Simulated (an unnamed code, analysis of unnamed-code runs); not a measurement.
# A hop of Na in NaS (P6_3/mmc), charge +1

Wanted: path and barrier of a jump of Na in NaS (P6_3/mmc) at charge +1. The case: Na_i by the interstitialcy path, in a cell of 32 host atoms with 1 Na put in.

Method: plane-wave PAW DFT, PBEsol; nudged elastic band between two relaxed defect structures at fixed charge in a uniform background, in the unnamed code.

### 1. Starting point

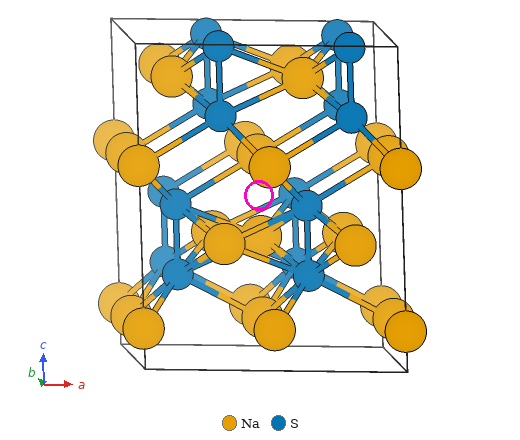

The starting structure, seen slightly off an axis (sodium orange, sulfur blue). A ring marks the middle of the ideal hop wherever no atom is near it. Bonds to atoms that aren't drawn are left out. Some periodic images of atoms are drawn too.

The cell holds 33 atoms: 17 Na and 16 S. Its edges and angles: a = 8.918 Å, b = 8.918 Å, c = 10.065 Å, α = 90.0°, β = 90.0°, γ = 120.0°. It derives from NaS (space group P6_3/mmc). Nearest the centre at fractional (0.002, 0.498, 0.875): Na33 at 1.26 Å, Na9 at 1.26 Å, S8 at 2.55 Å, S16 at 2.59 Å, S24 at 2.59 Å, Na12 at 2.85 Å, Na20 at 2.85 Å, Na28 at 2.89 Å. The cell carries charge +1.

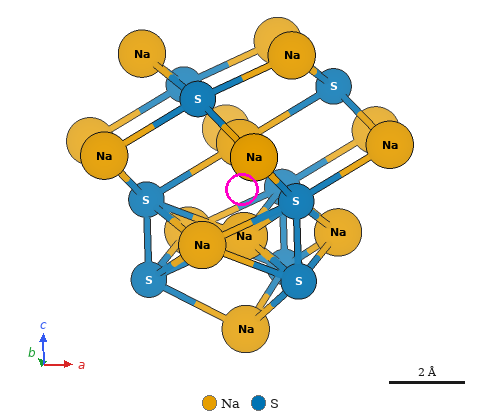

The atoms within 5 Å of the centre. A ring marks the middle of the ideal hop wherever no atom is near it.

The cell's shortest repeat is 8.9 Å.

### 2. Relaxation of the start point, charge +1

A barrier is counted from a minimum, so both ends are relaxed first. Small random displacements break the symmetry of the ideal sites, so that the defect can distort if it gains by it. The charge of +1 is set by the electron count, and a uniform background keeps the cell neutral.

Input file qp1.start/input.yaml:

```yaml
crystal:
  lattice:
    - [8.91764407, 0.0, 0.0]
    - [-4.45882204, 7.72290631, 0.0]
    - [0.0, 0.0, 10.06536408]
  atoms:
    - { symbol: Na, position: [0.0, 0.0, 0.0] }
    - { symbol: Na, position: [0.0, 0.0, 0.5] }
    - { symbol: Na, position: [0.16666667, 0.33333333, 0.25] }
    - { symbol: Na, position: [0.33333333, 0.16666667, 0.75] }
    - { symbol: S, position: [0.16666667, 0.33333333, 0.6425377] }
    - { symbol: S, position: [0.33333333, 0.16666667, 0.1425377] }
    - { symbol: S, position: [0.33333333, 0.16666667, 0.3574623] }
    - { symbol: S, position: [0.16666667, 0.33333333, 0.8574623] }
    - { symbol: Na, position: [0.0, 0.5, 0.0] }
    - { symbol: Na, position: [0.0, 0.5, 0.5] }
    - { symbol: Na, position: [0.16666667, 0.83333333, 0.25] }
    - { symbol: Na, position: [0.33333333, 0.66666667, 0.75] }
    - { symbol: S, position: [0.16666667, 0.83333333, 0.6425377] }
    - { symbol: S, position: [0.33333333, 0.66666667, 0.1425377] }
    - { symbol: S, position: [0.33333333, 0.66666667, 0.3574623] }
    - { symbol: S, position: [0.16666667, 0.83333333, 0.8574623] }
    - { symbol: Na, position: [0.5, 0.0, 0.0] }
    - { symbol: Na, position: [0.5, 0.0, 0.5] }
    - { symbol: Na, position: [0.66666667, 0.33333333, 0.25] }
    - { symbol: Na, position: [0.83333333, 0.16666667, 0.75] }
    - { symbol: S, position: [0.66666667, 0.33333333, 0.6425377] }
    - { symbol: S, position: [0.83333333, 0.16666667, 0.1425377] }
    - { symbol: S, position: [0.83333333, 0.16666667, 0.3574623] }
    - { symbol: S, position: [0.66666667, 0.33333333, 0.8574623] }
    - { symbol: Na, position: [0.5, 0.5, 0.0] }
    - { symbol: Na, position: [0.5, 0.5, 0.5] }
    - { symbol: Na, position: [0.66666667, 0.83333333, 0.25] }
    - { symbol: Na, position: [0.83333333, 0.66666667, 0.75] }
    - { symbol: S, position: [0.66666667, 0.83333333, 0.6425377] }
    - { symbol: S, position: [0.83333333, 0.66666667, 0.1425377] }
    - { symbol: S, position: [0.83333333, 0.66666667, 0.3574623] }
    - { symbol: S, position: [0.66666667, 0.83333333, 0.8574623] }
    - { symbol: Na, position: [0.003374, 0.496626, 0.75] }
total_charge: 1
basis:
  ecutwfc: 420
  xc_grid: 2
hamiltonian:
  xc: pbesol
kpoints:
  mp_grid: { grid: [1, 1, 1] }
scf:
  occupations: { method: fixed }
  max_iter: 60
output:
  forces: true
relax:
  f_tol: 0.015
  max_steps: 70
  random_displacement: { amplitude: 0.03, seed: 2640 }
```

Run with:

```sh
$ dft run input.yaml --threads 4 --pin off --max-ram 7536MiB --backend cpu --events-out ev --progress --plain --runs-dir out
```

Numbers of over 12 decimals in the logs are rounded to 6 here.

Output:

```text
[... repeated set-up lines and file paths are left out, and long positions are rounded to six places ...]
The last accepted step is kept in <dir> (removed where the run ends without a failure and the disk answers)
Engine: dft, x86_64-unknown-linux-gnu
Pseudopotentials: kind: paw
Pseudopotential: Na, paw, valence charge 9, recommended cutoff 420 eV (normal), Na.paw
Pseudopotential: S, paw, valence charge 6, recommended cutoff 420 eV (normal), S.paw
Functional definition: PBEsol
  exchange = pbesol_x
  correlation = pbesol_c
Crystal: 33 atoms, lattice volume = 693.203 Å³
Basis set: ecut = 420 eV, 13539 PW (Γ), exchange–correlation on 120×120×144 points (8 copies of the dense FFT grid, shifted against one another)
Bands: 157, of which v1, the nominal top of the filled ones, is band 124 counted from 1 (123 counted from 0)
Symmetry: 1 space group operations
k-points: 1
Non-local potential: Na, projectors of the file, l = 0: 3, l = 1: 2, l = 2: 1
Non-local potential: S, projectors of the file, l = 0: 2, l = 1: 2, l = 2: 2
PAW form: soft (Blöchl's): semilocal exchange-correlation on the pseudo side does not see the compensation charge
PAW frozen core: Na, regenerated for the run's functional, and the local potential with it (the file was generated under x = pbe(κ = 0.804, μ = 0.219515), c = pbe(β = 0.066725))
PAW frozen core: S, regenerated for the run's functional, and the local potential with it (the file was generated under x = pbe(κ = 0.804, μ = 0.219515), c = pbe(β = 0.066725))
PAW one-centre angular grid: Na, 110 points (default); XC on 64 Gauss nodes
PAW one-centre angular grid: S, 110 points (default); XC on 64 Gauss nodes
Initial density: superposition of atomic densities (neutral atoms scaled as one to the charged cell's electrons: chi_scale 0, normalization atom), corrected by the library's trained network
Initial wavefunctions: pseudopotential atomic-orbital guess
Functional: x = pbesol(κ = 0.804, μ = 0.123457), c = pbesol(β = 0.046)
SCF iter   1: F=—  HF=-39277.441144 eV  |F-HF|=—  |Δ(HF+E_count)|=         —  Δρ=6.56e-3  dr2=3.24e-1  ethr=1.77e-3  ⟨swp⟩=5.0  Hψ=449  notcnv=0  defer=31
preconditioner: auto → Resta (q_TF=auto, 2.299 Å⁻¹)  ε∞=3.3  [insulator: Δε(μ)=0.971 eV  Ē_g=9.873 eV  n_scr=144 (ndim 8)  ℏωp=14.9 eV  f_vac=0.024  ε∞_Penn≈3.3]
SCF iter   2: F=—  HF=-39277.343852 eV  |F-HF|=—  |Δ(HF+E_count)|=   9.73e-2  Δρ=2.54e-3  dr2=5.98e-2  ethr=1.31e-4  ⟨swp⟩=3.0  Hψ=275  notcnv=0  defer=31
SCF iter   3: F=—  HF=-39277.333899 eV  |F-HF|=—  |Δ(HF+E_count)|=   9.95e-3  Δρ=7.63e-4  dr2=6.30e-3  ethr=2.41e-5  ⟨swp⟩=3.0  Hψ=172  notcnv=0  defer=31
SCF iter   4: F=—  HF=-39277.335511 eV  |F-HF|=—  |Δ(HF+E_count)|=   1.61e-3  Δρ=2.45e-4  dr2=4.79e-4  ethr=2.54e-6  ⟨swp⟩=2.0  Hψ=238  notcnv=0  defer=31
SCF iter   5: F=—  HF=-39277.336737 eV  |F-HF|=—  |Δ(HF+E_count)|=   1.23e-3  Δρ=6.49e-5  dr2=5.95e-5  ethr=1.93e-7  ⟨swp⟩=2.0  Hψ=283  notcnv=0  defer=29
SCF iter   6: F=—  HF=-39277.336840 eV  |F-HF|=—  |Δ(HF+E_count)|=   1.03e-4  Δρ=1.70e-5  dr2=3.68e-6  ethr=2.27e-9  ⟨swp⟩=2.0  Hψ=472  notcnv=0
SCF iter   7: F=-39277.336846 eV  HF=-39277.336846 eV  |F-HF|=6.41e-7  |Δ(HF+E_count)|=   6.49e-6  Δρ=8.36e-6  dr2=1.19e-6  ethr=1.48e-9  ⟨swp⟩=2.0  Hψ=470  notcnv=0
SCF 1 converged in 7 iterations: F = -39277.336846 eV  dr2 = 1.19e-6
  greatest PAW one-centre occupation: 0.999 electrons in one spin orbital (limit 2), on the Na atom at site 32 (counted from 0), in its partial waves of l = 0
relax step   1: F+E_penalty+E_count = -39277.33684557 eV  Δ(F+E_penalty+E_count) = +0.000e0 eV  max|allowed force component| = 1.209e0 eV/Å  Δτ_max = 0.0000 Å  (7 SCF iters, dr2 threshold 5.63e-6 eV, accepted)
[... the SCF cycles and remarks between the steps are left out from here to the last step ...]
relax step   2: F+E_penalty+E_count = -39278.03867633 eV  Δ(F+E_penalty+E_count) = -7.018e-1 eV  max|allowed force component| = 4.523e-1 eV/Å  Δτ_max = 0.1949 Å  (5 SCF iters, dr2 threshold 9.13e-5 eV, accepted)
relax step   3: F+E_penalty+E_count = -39278.15515883 eV  Δ(F+E_penalty+E_count) = -1.165e-1 eV  max|allowed force component| = 5.021e-2 eV/Å  Δτ_max = 0.1999 Å  (6 SCF iters, dr2 threshold 1.28e-5 eV, accepted)
SCF iter   1: F=—  HF=-39278.161570 eV  |F-HF|=—  |Δ(HF+E_count)|=         —  Δρ=1.14e-3  dr2=8.71e-3  ethr=4.19e-5  ⟨swp⟩=5.0  Hψ=274  notcnv=0  defer=30
SCF iter   2: F=—  HF=-39278.159132 eV  |F-HF|=—  |Δ(HF+E_count)|=   2.44e-3  Δρ=6.05e-4  dr2=2.29e-3  ethr=3.51e-6  ⟨swp⟩=1.0  Hψ=166  notcnv=0  defer=30
SCF iter   3: F=—  HF=-39278.158252 eV  |F-HF|=—  |Δ(HF+E_count)|=   8.80e-4  Δρ=5.25e-5  dr2=2.00e-5  ethr=9.22e-7  ⟨swp⟩=2.0  Hψ=225  notcnv=0  defer=29
SCF iter   4: F=—  HF=-39278.159093 eV  |F-HF|=—  |Δ(HF+E_count)|=   8.41e-4  Δρ=1.87e-5  dr2=2.66e-6  ethr=8.08e-9  ⟨swp⟩=2.0  Hψ=254  notcnv=0  defer=27
SCF iter   5: F=—  HF=-39278.159094 eV  |F-HF|=—  |Δ(HF+E_count)|=   1.05e-6  Δρ=6.52e-6  dr2=4.87e-7  ethr=1.07e-9  ⟨swp⟩=2.0  Hψ=254  notcnv=0  defer=27
SCF iter   6: F=-39278.159094 eV  HF=-39278.159094 eV  |F-HF|=1.67e-10  |Δ(HF+E_count)|=   1.71e-8  Δρ=1.72e-6  dr2=3.61e-8  ethr=4.03e-11  ⟨swp⟩=4.0  Hψ=463  notcnv=0
SCF 4 converged in 6 iterations: F = -39278.159094 eV  dr2 = 3.61e-8
relax step   4: F+E_penalty+E_count = -39278.15909409 eV  Δ(F+E_penalty+E_count) = -3.935e-3 eV  max|allowed force component| = 5.439e-3 eV/Å  Δτ_max = 0.0242 Å  (6 SCF iters, accepted)
SCF converged after 6 iterations
Free energy (F): -39278.159094 eV
Harris-Foulkes:  -39278.159094 eV  (|F-HF|=1.67e-10)
Internal energy: -39278.159094 eV  (E = F + TS)
E sigma→0 (E₀):  -39278.159094 eV
Fermi energy:    4.147201 eV
--- Per-component energies (eV) ---
  E_band       = -3641.477785
  E_kinetic    = 3775.019163
  E_local      = -24360.366472  (includes V_loc(G=0)·N_el)
  E_nonlocal   = 2427.713820
  E_hartree    = 8751.332218
  E_xc         = -2193.564882
  E_vxc        = -2245.729836  (∫ρ·V_xc dr)
  E_paw        = -13654.168643  (= ΣΔE_a)
  E_vpaw       = -740.779328  (= ΣTr[D̂ρ^β])
  E_aug_tail   = -0.000378  (compensation charges beyond the density's cutoff)
  E_ewald      = -14026.044902
  E_core_change = 1.920983  (= ΣΔE_core)
  E_smearing   = -0.000000  (= −TS)
  E_closure    = -0.000000  (closes the sum)
  E_deformation_potential = 11.018318  (in the stress; not in F)
  Σ components = -39278.159094   (vs F -39278.159094, Δ=0.00e0)
--- Forces (eV/Å), atoms counted from 1 ---
  atom   1  Na    -0.00014863    -0.00005235     0.00010155
  atom   2  Na    -0.00048991    -0.00033341     0.00010048
  atom   3  Na    -0.00235795     0.00130539     0.00130101
  atom   4  Na    -0.00041040     0.00017119     0.00015794
  atom   5  S      0.00158454    -0.00065929     0.00101024
  atom   6  S      0.00005338     0.00042822     0.00088066
  atom   7  S      0.00060680    -0.00043679    -0.00117158
  atom   8  S      0.00186034    -0.00181665    -0.00150756
  atom   9  Na     0.00024997    -0.00004416    -0.00444868
  atom  10  Na    -0.00009880    -0.00014507     0.00457037
  atom  11  Na     0.00001631    -0.00273614    -0.00012448
  atom  12  Na     0.00188658     0.00222806    -0.00032196
  atom  13  S     -0.00076523     0.00197703     0.00034353
  atom  14  S      0.00069553     0.00110766     0.00071832
  atom  15  S      0.00078665    -0.00023356    -0.00097786
  atom  16  S      0.00163942     0.00359298    -0.00077478
  atom  17  Na     0.00023695    -0.00006042     0.00019250
  atom  18  Na     0.00070982    -0.00044717     0.00009597
  atom  19  Na     0.00223298     0.00135632    -0.00050066
  atom  20  Na    -0.00017506    -0.00285892    -0.00062596
  atom  21  S     -0.00217424    -0.00207705     0.00072467
  atom  22  S      0.00010277    -0.00077898     0.00100795
  atom  23  S      0.00015076    -0.00106080    -0.00062981
  atom  24  S     -0.00273066    -0.00141760    -0.00118855
  atom  25  Na     0.00002512     0.00083217     0.00033403
  atom  26  Na     0.00024096     0.00002160     0.00019386
  atom  27  Na    -0.00017967     0.00003312    -0.00000937
  atom  28  Na    -0.00220409     0.00150292    -0.00050282
  atom  29  S      0.00048258    -0.00087478     0.00543930
  atom  30  S     -0.00082601    -0.00037439     0.00105118
  atom  31  S     -0.00092987     0.00137997    -0.00158445
  atom  32  S      0.00027289     0.00042507    -0.00500075
  atom  33  Na    -0.00032985     0.00004191     0.00113904
  max |Σ_I F_I| component: 1.40e-5 eV/Å
--- Relaxed structure (4 steps of the walk, 4 accepted, 0 SCFs on fresh bases) ---
  F+E_penalty+E_count = -39278.15909409 eV   max|allowed force component| = 5.439e-3 eV/Å
  atoms:
    - { symbol: Na, position: [-0.000739, -0.000154, 0.005033] }
    - { symbol: Na, position: [-0.000688, -0.001063, 0.495407] }
    - { symbol: Na, position: [0.169388, 0.330447, 0.250032] }
    - { symbol: Na, position: [0.333477, 0.166411, 0.750210] }
    - { symbol: S, position: [0.162514, 0.336101, 0.642187] }
    - { symbol: S, position: [0.333380, 0.166335, 0.142805] }
    - { symbol: S, position: [0.333328, 0.166591, 0.357653] }
    - { symbol: S, position: [0.163682, 0.337471, 0.858353] }
    - { symbol: Na, position: [-0.000134, 0.499789, 0.037582] }
    - { symbol: Na, position: [0.000269, 0.499802, 0.462726] }
    - { symbol: Na, position: [0.169414, 0.838500, 0.250274] }
    - { symbol: Na, position: [0.354770, 0.677053, 0.750241] }
    - { symbol: S, position: [0.163822, 0.825746, 0.642151] }
    - { symbol: S, position: [0.333647, 0.666032, 0.143188] }
    - { symbol: S, position: [0.333996, 0.667326, 0.357232] }
    - { symbol: S, position: [0.162199, 0.825576, 0.858310] }
    - { symbol: Na, position: [0.499827, -0.001297, 0.005036] }
    - { symbol: Na, position: [0.501044, 0.000118, 0.495419] }
    - { symbol: Na, position: [0.661330, 0.330425, 0.250276] }
    - { symbol: Na, position: [0.822790, 0.145109, 0.750414] }
    - { symbol: S, position: [0.674327, 0.337697, 0.642106] }
    - { symbol: S, position: [0.832653, 0.166001, 0.143123] }
    - { symbol: S, position: [0.833667, 0.166078, 0.357167] }
    - { symbol: S, position: [0.674133, 0.336033, 0.858270] }
    - { symbol: Na, position: [0.500902, 0.500409, 0.005014] }
    - { symbol: Na, position: [0.500009, 0.500708, 0.495381] }
    - { symbol: Na, position: [0.666742, 0.833122, 0.250207] }
    - { symbol: Na, position: [0.822715, 0.677136, 0.750168] }
    - { symbol: S, position: [0.666766, 0.833278, 0.641383] }
    - { symbol: S, position: [0.833559, 0.667157, 0.143246] }
    - { symbol: S, position: [0.832820, 0.666148, 0.357294] }
    - { symbol: S, position: [0.666687, 0.833014, 0.859089] }
    - { symbol: Na, position: [0.000131, 0.499765, 0.750088] }
```

It took 8.6 s on 4 threads of Intel Xeon Platinum 8259CL at 2.50GHz (Skylake/Cascade Lake), shared host; peak memory 0.7 GiB.

Relaxation path:

```
step  energy less that of the first step (eV)  largest force component (eV/Å)
   1                                   0.0000                          1.2087
   2                                  -0.7018                          0.4523
   3                                  -0.8183                          0.0502
   4                                  -0.8222                          0.0054
```

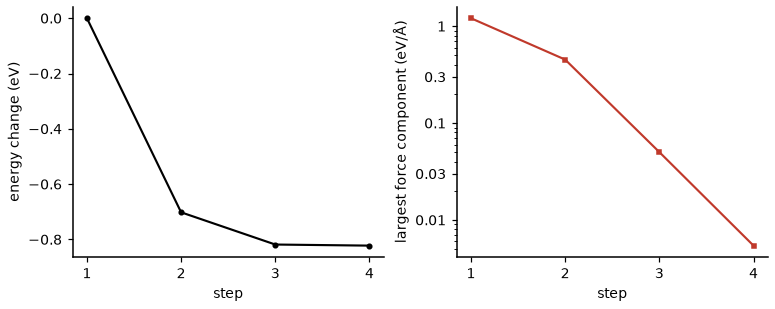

Energy and largest force along the relaxation.

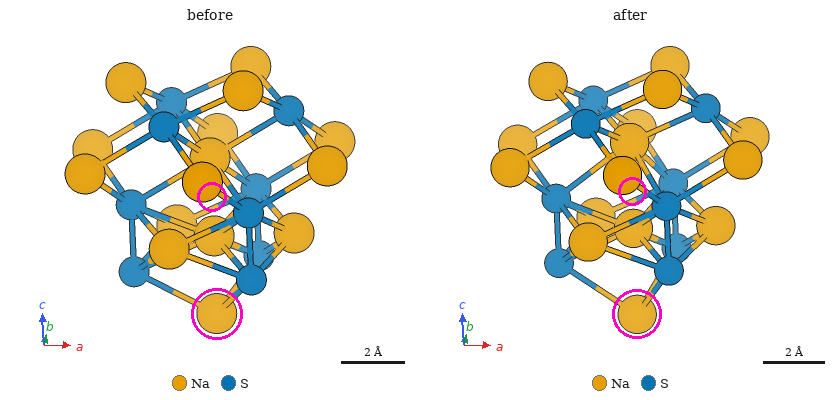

Before and after: the atoms that start within 5 Å of the centre. Na10, which moves most, is ringed if it is among them. A ring with no atom in it marks the middle of the ideal hop.

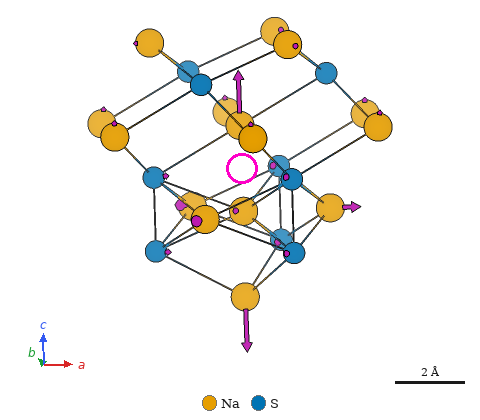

Displacements in the relaxation from the typed sites near the centre, exaggerated, the mean shift taken out; the longest in the cell stands for 0.38 Å. A ring marks the middle of the ideal hop wherever no atom is near it.

The atoms that moved most (Å, from the sites as typed, ahead of the random displacement, the mean shift of all atoms taken out):

```csv
atom,dx,dy,dz,length
Na10,0.003,-0.001,-0.377,0.377
Na9,-0.001,-0.001,0.376,0.376
Na12,0.145,0.081,0.000,0.166
Na20,0.002,-0.166,0.002,0.166
Na28,-0.142,0.082,0.000,0.164
S21,0.049,0.035,-0.007,0.060
S16,-0.006,-0.059,0.006,0.060
S24,0.054,0.022,0.006,0.059
```

The relaxed structure:

```xyz
33
Lattice="8.9176 0.0000 0.0000 -4.4588 7.7229 0.0000 0.0000 0.0000 10.0654" Properties=species:S:1:pos:R:3 pbc="T T T"
Na   -0.0059   -0.0012    0.0507
Na   -0.0014   -0.0082    4.9865
Na    0.0371    2.5520    2.5167
Na    2.2318    1.2852    7.5511
S    -0.0494    2.5957    6.4638
S     2.2313    1.2846    1.4374
S     2.2297    1.2866    3.5999
S    -0.0451    2.6063    8.6396
Na   -2.2297    3.8598    0.3783
Na   -2.2261    3.8599    4.6575
Na   -2.2279    6.4757    2.5191
Na    0.1449    5.2288    7.5515
S    -2.2209    6.3772    6.4635
S     0.0056    5.1437    1.4412
S     0.0030    5.1537    3.5957
S    -2.2347    6.3758    8.6392
Na    4.4631   -0.0100    0.0507
Na    4.4676    0.0009    4.9866
Na    4.4242    2.5518    2.5191
Na    6.6903    1.1207    7.5532
S     4.5077    2.6080    6.4630
S     6.6851    1.2820    1.4406
S     6.6938    1.2826    3.5950
S     4.5134    2.5952    8.6388
Na    2.2356    3.8646    0.0505
Na    2.2263    3.8669    4.9862
Na    2.2310    6.4341    2.5184
Na    4.3175    5.2295    7.5507
S     2.2305    6.4353    6.4558
S     4.4587    5.1524    1.4418
S     4.4566    5.1446    3.5963
S     2.2310    6.4333    8.6470
Na   -2.2272    3.8596    7.5499
```

Neighbours of Na33 at the end:

```csv
atom,distance (Å)
Na12,2.739
Na20,2.739
Na28,2.740
S21,2.741
S16,2.742
S13,2.742
S5,2.742
S8,2.742
S24,2.743
```

This step gave:

```
free energy                                                                                       : -39278.1591 eV
largest move from the ideal geometry of this structure, a common shift of the far atoms taken out : 0.3773 Å
```

The relaxation gained 0.822 eV and ended with a largest force component of 0.0054 eV/Å.

(Part 1 of 4 ends here.)

[Logs are printed without paths, hosts, clocks, repeated set-up lines and the standing remarks that a program may print on its own settings, such as how far it seeks lower states.]

[Hosts, paths, dates, database ids (printed as entryN), source tags and the programs' standing remarks are cut or masked in the printed files.]
